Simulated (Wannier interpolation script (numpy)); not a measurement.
# Spin Hall conductivity of Ba as the cell is strained

Ba (space group Fm3̄m, No. 225); a = 6.465 Å. The sum runs over 84 × 84 × 84 k-points of a Wannier model, built from a PBE run with spin–orbit coupling in the unnamed code on 4 × 4 × 4 points, with Fermi occupations at 100 K. In σ^z_xy the upper letter is the direction of the spin, the lower ones those of current and field. The unit, (ħ/e) S/cm, gives half the numbers of ħ/2e. The other runs scale all edges of this cell.

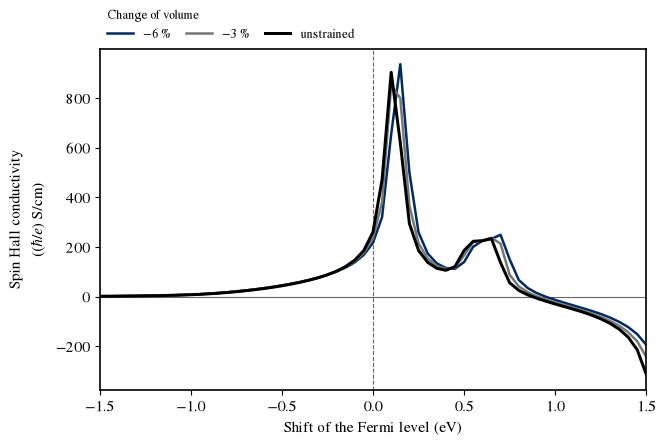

```
change of volume  cell volume (Å³)  spin Hall conductivity σ^z_xy at the Fermi level ((ħ/e) S/cm)
            −6 %             63.51                                                            217
            −3 %             65.54                                                            235
      unstrained             67.56                                                            260
```

At the Fermi level the spin Hall conductivity σ^z_xy rises steadily from 217 to 260 (ħ/e) S/cm as the cell grows. Each curve has its own Fermi level as zero. The sum holds the intrinsic contribution only, without scattering. This is not the usual form of Ba, which has the space group Im3̄m.

Values given without a source come from calculations.

Measured cost of the runs behind these results (Wannier interpolation script, sums over meshes up to 84×84×84, PBE, spin-orbit, Ba, 1 atom, k-mesh 4×4×4, cutoff 420 eV): 3 runs, 15 to 16 s each, on 2 threads of Arm Neoverse V2, shared host.

Each time is that of one step. Some steps read the files of earlier runs, which need not all be listed here.
